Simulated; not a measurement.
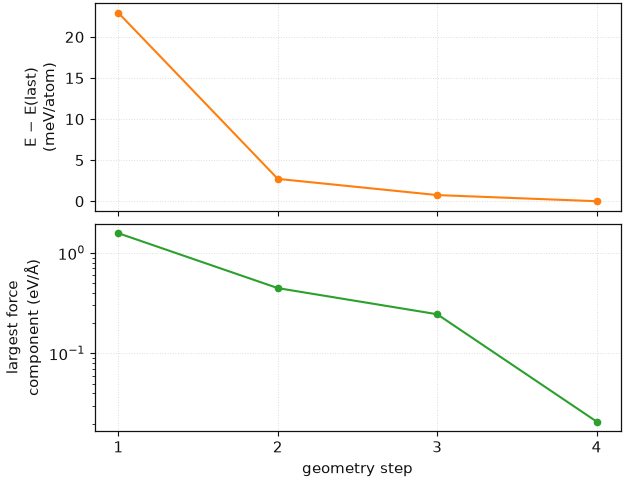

History of a geometry optimisation. Only the atoms move.

```
crystal:
  lattice:
    - [6.3365469518, 0.0, -4.4631407588]
    - [-6.3365469518, 0.0, -4.4631407588]
    - [0.0, 6.3365469518, 4.4631407588]
  atoms:
    - { symbol: Al, position: [0.2804122399, 0.5304122399, 0.2815740013] }
    - { symbol: Al, position: [-0.0011617614, 0.2488382386, 0.7184259987] }
    - { symbol: Al, position: [0.4982054019, 0.2498908203, 0.2513329602] }
    - { symbol: Al, position: [-0.0001091797, 0.7482054019, 0.2513329602] }
    - { symbol: Al, position: [0.7485578601, 0.4968724417, 0.7486670398] }
    - { symbol: Al, position: [0.2468724417, -0.0014421399, 0.7486670398] }
    - { symbol: Al, position: [0.7475313417, -0.0024686583, 0.2460216797] }
    - { symbol: Al, position: [0.501509662, 0.751509662, 0.7539783203] }
    - { symbol: Ga, position: [-0.0011224479, -0.0227078439, 0.0] }
    - { symbol: Ga, position: [0.7538479365, 0.751324323, 0.5014954298] }
    - { symbol: Ga, position: [0.251420262, 0.7483877016, 0.0] }
    - { symbol: Ga, position: [0.7272921561, 0.2488775521, 0.0] }
    - { symbol: Ga, position: [0.501324323, 0.0038479365, 0.5014954298] }
    - { symbol: Ga, position: [-0.0001711068, 0.5023525067, 0.4985045702] }
    - { symbol: Ga, position: [0.4983877016, 0.501420262, 0.0] }
    - { symbol: Ga, position: [0.2523525067, 0.2498288932, 0.4985045702] }
    - { symbol: "N", position: [0.7527171609, 0.0027171609, 0.4971676086] }
    - { symbol: "N", position: [0.255196374, 0.00675355, 0.0] }
    - { symbol: "N", position: [0.75675355, 0.505196374, 0.0] }
    - { symbol: "N", position: [0.5056178099, 0.2556178099, 0.5] }
    - { symbol: "N", position: [0.0056178099, 0.7556178099, 0.5] }
    - { symbol: "N", position: [0.5052794864, 0.7552794864, 0.0] }
    - { symbol: "N", position: [0.2555495523, 0.5055495523, 0.5028323914] }
    - { symbol: "N", position: [0.2432722444, 0.7438845718, 0.2488706003] }
    - { symbol: "N", position: [0.994401644, 0.4950139714, 0.7511293997] }
    - { symbol: "N", position: [0.4938845718, 0.4932722444, 0.2488706003] }
    - { symbol: "N", position: [0.9943778136, 0.9947266282, 0.2512624691] }
    - { symbol: "N", position: [0.7431153444, 0.7434641591, 0.7487375309] }
    - { symbol: "N", position: [0.2450139714, 0.244401644, 0.7511293997] }
    - { symbol: "N", position: [0.7447266282, 0.2443778136, 0.2512624691] }
    - { symbol: "N", position: [0.4934641591, 0.9931153444, 0.7487375309] }
  host:
    lattice:
      - [3.1682734759, 0.0, 0.0]
      - [0.0, 3.1682734759, 0.0]
      - [0.0, 0.0, 4.4631407588]
    atoms:
      - { symbol: Al, position: [0.5, 0.5, 0.5] }
      - { symbol: Ga, position: [0.0, 0.0, 0.0] }
      - { symbol: "N", position: [0.5, 0.0, 0.7382749162] }
      - { symbol: "N", position: [0.0, 0.5, 0.2617250838] }
total_charge: 3
basis:
  ecutwfc: 420
  xc_grid: 2
kpoints:
  mp_grid: { grid: [2, 2, 2], shift: [0.5, 0.5, 0.5] }
hamiltonian:
  xc: r2scan
scf:
  occupations: { method: gaussian, width: 0.01 }
  eigensolver: { kind: davidson }
output:
  forces: true
  eigenvalues: true
relax:
  adjacent_minimum: "off"
  f_tol: 0.025
  max_steps: 45
```

Launched with:
```bash
dft run input.yaml --threads 4 --pin off --max-ram 6144MiB --backend cpu --events-out ev --progress --plain --runs-dir out
```

> How did it end, and what did it gain?

The optimisation met its thresholds at geometry 4, counting the start as the first. The energy fell by about 23 meV/atom from the first step to the last. The largest force component goes from about 1.6 eV/Å at the start to 0.021 eV/Å at the end.

> Is anything amiss with this input?

Its settings were drawn outside the usual range, so the numbers aren't converged properties of the system.

Run time: the run behind this (31 atoms in its input) took 36 s (wall time) on 4 threads of Intel Xeon Platinum 8581C (Emerald Rapids), with a peak memory of 1.2 GiB. The machine was shared with other jobs. The program was a development build.
